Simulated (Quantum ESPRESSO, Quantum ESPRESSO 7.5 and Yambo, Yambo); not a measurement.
**PbS (Galena): one start, several treatments of the self-energy**

Aim: compare treatments of exchange, screening and correlation for the gap of PbS (Galena).

Main program and level: Quantum ESPRESSO 7.5 and Yambo 5.3.0; PBE and many-body steps on it, plane waves.

The database entry behind the starting cell differs from later determinations by our own check (about 0.1 % short), so it need not match the best structure at ambient conditions.

## (1) Set-up

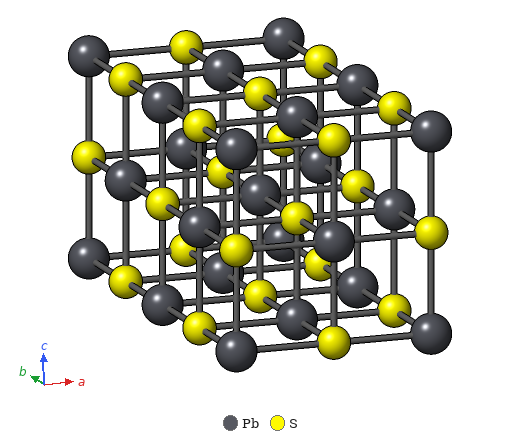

The starting structure, seen slightly off an axis (lead dark grey, sulfur yellow). 1×2×1 cells are drawn. This picture shows the conventional cell, with its axes. Some periodic images of atoms are drawn too.

As a file:

```cif
data_structure
_symmetry_space_group_name_H-M 'Fm-3m'
_symmetry_Int_Tables_number 225
_cell_length_a 5.9315
_cell_length_b 5.9315
_cell_length_c 5.9315
_cell_angle_alpha 90.000
_cell_angle_beta 90.000
_cell_angle_gamma 90.000
_cell_volume 208.69
loop_
_atom_site_label
_atom_site_type_symbol
_atom_site_symmetry_multiplicity
_atom_site_Wyckoff_symbol
_atom_site_fract_x
_atom_site_fract_y
_atom_site_fract_z
_atom_site_occupancy
Pb1 Pb 4 a 0.00000 0.00000 0.00000 1
S1 S 4 b 0.50000 0.00000 0.00000 1
```

The cell and positions come from the Crystallography Open Database and are kept as given unless a step says otherwise. Spin-orbit coupling is left out unless a step names it.

## (2) Empty states on the mesh, 4×4×4 mesh, 629 bands

This step: Quantum ESPRESSO 7.5; DFT, PBE, plane waves, norm-conserving pseudopotentials.

The sums over transitions need many empty states on a uniform mesh; this step solves for them.

File pw.in:

```
&control
  calculation = 'nscf'
  prefix = 'x'
  outdir = 'o'
  pseudo_dir = 'pseudo'
/
&system
  ibrav = 0
  nat = 2
  ntyp = 2
  ecutwfc = 76.0
  nbnd = 629
  force_symmorphic = .true.
/
&electrons
  conv_thr = 1e-9
  electron_maxstep = 80
  diago_full_acc = .true.
  diago_thr_init = 5e-6
/
ATOMIC_SPECIES
  Pb 207.2 Pb.upf
  S 32.06 S.upf
CELL_PARAMETERS angstrom
  0.0000000000 2.9657500000 2.9657500000
  2.9657500000 0.0000000000 2.9657500000
  2.9657500000 2.9657500000 0.0000000000
ATOMIC_POSITIONS crystal
  Pb 0.0000000000 0.0000000000 0.0000000000
  S 0.5000000000 0.5000000000 0.5000000000
K_POINTS automatic
  4 4 4 0 0 0
```

Run with:

```bash
$ OMP_NUM_THREADS=1 mpirun -n 4 pw.x -nk 4 -in pw.in > pw.out
```

The log of the run:

```text
Program PWSCF v.7.5 starts

     This program is part of the open-source Quantum ESPRESSO suite
     for quantum simulation of materials; please cite
         "P. Giannozzi et al., J. Phys.:Condens. Matter 21 395502 (2009);
         "P. Giannozzi et al., J. Phys.:Condens. Matter 29 465901 (2017);
         "P. Giannozzi et al., J. Chem. Phys. 152 154105 (2020);
     in publications or presentations arising from this work. More details at

     Atomic positions and unit cell read from directory:
     o/x.save/

     Message from routine setup:
[...]
63.0714  63.0714  63.9241  65.5833  66.5053  66.5053  67.3584  67.9806
     [... 67 further rows ...]
   292.6337 292.6337 292.6819 292.6819 293.1140 293.2097 293.2097 293.7943
   293.7943 294.2646 295.0124 295.0124 295.2783

          k = 0.3536 0.0000 0.0000 (  3928 PWs)   bands (ev):

     [... further k-points ...]

     highest occupied, lowest unoccupied level (ev):     9.9081   10.2763

     XML data file, pseudopotentials, collected wavefunctions

=------------------------------------------------------------------------------=
   JOB DONE.
=------------------------------------------------------------------------------=
```

Wall time 92 s (4 MPI ranks of Intel Xeon Platinum 8259CL at 2.50GHz (Skylake/Cascade Lake), shared host); peak memory 1.3 GiB.

Numbers from this step:

- gap: 0.3682 eV
- k of the valence top: 0, 0, -0.5
- k of the conduction bottom: 0, 0, -0.5
- least direct gap: 0.3682 eV
- k points computed: 8
- lowest point of the top converged band, above the valence top: 285.1049 eV

On this mesh the gap is 0.368 eV.

The density comes from a self-consistent run that is not shown.

## (3) Conversion and set-up

This step: Yambo 5.3.0; conversion and set-up on PBE, plane waves, norm-conserving pseudopotentials.

The states are converted to the many-body program's format and the q mesh is built.

Run with:

```bash
$ (cd o/x.save; p2y > p2y.log; mv SAVE ../..); yambo > setup.log
```

The log of the run:

```text
 Yambo, version 5.3.0

 [02] CORE Variables Setup
 =========================

  [02.01] Unit cells
  ==================

  Cell kind             :  FCC
  Atoms in the cell     :  Pb  S
  number of Pb atoms    :  1
  number of S  atoms    :  1

  List of atomic masses
  Mass of Pb    :  207.2000
  Mass of S     :  32.06000

  List of atomic coordinates    : [cc]
  Pb1       :  0.000000  0.000000  0.000000  order 1
  S1       :  5.604455  5.604455  5.604455  order 2

  Alat factors          :  5.604455  5.604455  5.604455 [a.u.]
  Direct lattice volume :  352.0710 [a.u.]
[...]
==========================================

 IBZ Q-points                                      :   8
 BZ  Q-points                                      :   64

 K/Q-points units:
 rlu = crystal or reduced units; cc = cartesian coordinates; iku = interal k-units

 Q [1]          [rlu]:  0.000000  0.000000  0.000000
 Q [2]          [rlu]:  0.43103E-17  0.43103E-17  0.25000
 Q [3]          [rlu]: -0.86205E-17 -0.86205E-17 -0.50000
[...]
Q [7]          [rlu]:  0.66086E-16 -0.50000     -0.50000
 Q [8]          [rlu]:  0.250000 -0.500000 -0.250000

  [03.01] X indexes
  =================

   [03.01.01] Sigma indexes
   ========================

 [06] Game Over & Game summary
```

## (4) G0W0, Godby-Needs plasmon pole

Now the one-shot GW correction: screening in the RPA, then the self-energy of the levels asked for.

This step: G0W0 on PBE, plane waves, norm-conserving pseudopotentials.

File gw2.in:

```
HF_and_locXC
gw0
dyson
ppa
em1d
rim_cut
RandQpts= 1000000
RandGvec= 1 RL
EXXRLvcs= 76 Ry
VXCRLvcs= 304 Ry
Chimod= "HARTREE"
% BndsRnXp
 1 | 265 |
%
NGsBlkXp= 17 Ry
% LongDrXp
 1 | 1 | 1 |
%
% GbndRnge
 1 | 265 |
%
DysSolver= "n"
ExtendOut
PPAPntXp= 27.21138 eV
% QPkrange
 3 | 3 | 13 | 16 |
 1 | 1 | 13 | 16 |
%
```

Run with:

```bash
$ OMP_NUM_THREADS=1 mpirun -n 4 yambo -F gw2.in -J gw2 -C gw2 > gw2.log
```

The log of the run:

```text
 Yambo, version 5.3.0

 [02] CORE Variables Setup
 =========================

  [... cell, symmetries and grids as in the set-up ...]

  [02.05] Energies & Occupations
  ==============================

  [X] === General ===
  [X] Electronic Temperature                        :  0.000000  0.000000 [eV K]
  [X] Bosonic    Temperature                        :  0.000000  0.000000 [eV K]
  [X] Finite Temperature mode                       : no
  [X] El. density                                   :  0.53669E+24 [cm-3]
  [X] Fermi Level                                   :  9.908065 [eV]

  [X] === Gaps and Widths ===
  [X] Conduction Band Min                           :  0.368214 [eV]
  [X] Valence Band Max                              :  0.000000 [eV]
  [X] Filled Bands                                  :  14
  [X] Empty Bands                                   :    15   629
  [X] Direct Gap                                    :  0.368214 [eV]
  [X] Direct Gap localized at k                     :  3
  [X] Indirect Gap                                  :  0.368214 [eV]
  [X] Indirect Gap between kpts                     :  3  3
  [X] Last valence band width                       :  3.438853 [eV]
  [X] 1st conduction band width                     :  4.848504 [eV]

 [03] Transferred momenta grid and indexing
 ==========================================

 IBZ Q-points                                      :   8
 BZ  Q-points                                      :   64

 K/Q-points units:
 rlu = crystal or reduced units; cc = cartesian coordinates; iku = interal k-units

 Q [1]          [rlu]:  0.000000  0.000000  0.000000
 Q [2]          [rlu]:  0.43103E-17  0.43103E-17  0.25000
 Q [3]          [rlu]: -0.86205E-17 -0.86205E-17 -0.50000
 Q [4]          [rlu]: -0.33043E-16  0.25000      0.25000
 Q [5]          [rlu]: -0.18562E-16  0.25000      0.50000
 Q [6]          [rlu]: -0.86205E-17  0.25000     -0.25000
 Q [7]          [rlu]:  0.66086E-16 -0.50000     -0.50000
 Q [8]          [rlu]:  0.250000 -0.500000 -0.250000

 [04] Coloumb potential Random Integration (RIM)
 ===============================================

  [04.01] RIM initialization
  ==========================

  * Diagonal components only detected *

  8 x (sBL volume)        :  0.088068 [a.u.]
  sBZ random points       :  1000000
  Points outside the sBZ  :   7987327
  RL volume               :  0.704546 [a.u.]
  Integrated volume       :  0.705664 [a.u.]

  [04.02] RIM integrals
  =====================

  Gamma point sphere radius             :  0.080703 [a.u.]
  Points outside the sphere             :   799513
  [Int_sBZ(q=0) 1/q^2]*(Vol_sBZ)^(-1/3) =:  7.764325
                                 should be <:  7.795600

  Summary of Coulomb integrals for non-metallic bands |Q|[au] RIM/Bare

  Q [1] 0.100000E-4 0.995988 * Q [2] 0.242726 1.066424
  Q [4] 0.280276 1.065091 * Q [6] 0.396371 1.027349
  Q [5] 0.464786 1.020660 * Q [3] 0.485453 1.018022
  Q [7] 0.560553 1.014689 * Q [8] 0.626717 1.011752

 [WARNING] [Xp] User bands 1-265 break level degeneracy

 [05] Dipoles
 ============

  [05.01] Setup: observables and procedures
  =========================================

 [06] Dynamic Dielectric Matrix (PPA)
 ====================================

 [WR./gw2//ndb.pp]---------------------------------------------------------------
  Brillouin Zone Q/K grids (IBZ/BZ)                :    8   64    8   64
  RL vectors                                       :   4909 [WF]
  Coulomb cutoff potential                         : none
  Electronic Temperature                           :  0.000000 [K]
  Bosonic    Temperature                           :  0.000000 [K]
  PPA    diel. fun.  energies                      : Perdew, Burke & Ernzerhof(X)+Perdew, Burke & Ernzerhof(C)
  wavefunctions                                    : Perdew, Burke & Ernzerhof(X)+Perdew, Burke & Ernzerhof(C)
  Global Gauge                                     : length
  X matrix size                                    :   459
  X band range                                     :    1  265
  X e/h energy range                               : -1.000000 -1.000000 [eV]
  X Time ordering                                  : R
  X Hxc Kernel                                     : HARTREE
  X Drude frequency                                :  0.000000  0.000000
  X poles                                          :  100.0000 [o/o]
  RL vectors in the sum                            :   4909
  [r,Vnl] included                                 : yes
  Field direction                                  :  0.577350E-5  0.577350E-5  0.577350E-5
  BZ energy Double Grid                            : no
  BZ energy DbGd points                            : 0
  BZ Q point size factor                           : -1.000000
  X Optical Averaged directions                    : none

 [07] Local Exchange-Correlation + Non-Local Fock
 ================================================

 [VXC] Plane waves :  31283
 [EXS] Plane waves :   3943

 QP @ state[ 1 ] K range:  1  1
 QP @ state[ 1 ] b range:  13  16
 QP @ state[ 2 ] K range:  3  3
 QP @ state[ 2 ] b range:  13  16

 [xc] Functional : Perdew, Burke & Ernzerhof(X)+Perdew, Burke & Ernzerhof(C)
 [xc] LIBXC used to calculate xc functional
  PP Number of Atomic Species                      :  2
  NLCC RL compoments                               :  31283
  PP Number of Atomic Species                      :  2
  NLCC RL compoments                               :  31283

 [xc] E_xc :  -18.16916 [Ha]
      E_xc :  -36.33832 [Ry]

  Local XC kind (lXC) : Perdew, Burke & Ernzerhof(X)+Perdew, Burke & Ernzerhof(C)
  Non-Local XC kind (nlXC) : Hartree-Fock

  Corrections @ K [1] :  [eV]
 <13|nlXC|13> = -15.59522  0.73236E-17 <13|lXC|13> = -12.64450  0.000000
 <14|nlXC|14> = -15.59521  0.11818E-16 <14|lXC|14> = -12.64450  0.000000
 <15|nlXC|15> = -7.033308 -0.96758E-18 <15|lXC|15> = -12.02605  0.000000
 <16|nlXC|16> = -7.033277 -0.13481E-17 <16|lXC|16> = -12.02605  0.000000

  Corrections @ K [3] :  [eV]
 <13|nlXC|13> = -15.82663  0.13984E-16 <13|lXC|13> = -13.03233  0.18882E-15
 <14|nlXC|14> = -15.17322  0.51255E-17 <14|lXC|14> = -13.95007  0.000000
 <15|nlXC|15> = -6.682052  0.72620E-17 <15|lXC|15> = -9.983040 -0.94408E-16
 <16|nlXC|16> = -7.286844  0.26102E-18 <16|lXC|16> = -10.96201  0.94408E-16

 [08] Dyson equation: Newton solver
 ==================================

  [08.01] G0W0 (W PPA)
  ====================

  [  GW  ] Bands range     :    1  265
  [GW/PPA] G damping       :  0.100000 [eV]

  QP @ state[ 1 ] K range:  1  1
  QP @ state[ 1 ] b range:  13  16
  QP @ state[ 2 ] K range:  3  3
  QP @ state[ 2 ] b range:  13  16

   Sc/G bands                                       :    1  265
   Sc/G damping                                     :  0.100000 ev
   Sc bands terminator                              : no
   Sx RL components                                 :   3943

   QP @ state[ 1 ] K range                          :  1  1
   QP @ state[ 1 ] b range                          :  13  16
   QP @ state[ 2 ] K range                          :  3  3
   QP @ state[ 2 ] b range                          :  13  16
   GF energies kind                                 : Perdew, Burke & Ernzerhof(X)+Perdew, Burke & Ernzerhof(C)
   GF WF`s kind                                     : Perdew, Burke & Ernzerhof(X)+Perdew, Burke & Ernzerhof(C)
   Xs energies kind                                 : Perdew, Burke & Ernzerhof(X)+Perdew, Burke & Ernzerhof(C)
   Xs WF`s kind                                     : Perdew, Burke & Ernzerhof(X)+Perdew, Burke & Ernzerhof(C)

 [11] Game Over & Game summary
```

This step gave:

```
G0W0 gap on the points computed              : 0.6850 eV
starting gap on the mesh                     : 0.3682 eV
k of the valence top                         : 0, 0, -0.5
k of the conduction bottom                   : 0, 0, -0.5
least direct G0W0 gap on the computed points : 0.6850 eV
Z at the valence top                         : 0.7842
Z at the conduction bottom                   : 0.8078
```

The gap on the mesh goes from 0.37 eV to 0.68 eV, a correction of +0.32 eV.

[end of part 1 of 2]

[Paths, hosts, dates, memory and timing lines, banners, echoed tables and standing remarks are left out of the program output.]

[Logs are printed without paths, hosts, clocks, repeated set-up lines and the standing remarks that a program may print on its own settings, such as how far it seeks lower states.]

[Runs of the session that timed out or met a known fault of the program may be left out.]

[Hosts, paths, dates, database ids (printed as entryN), source tags and the programs' standing remarks are cut or masked in the printed files.]
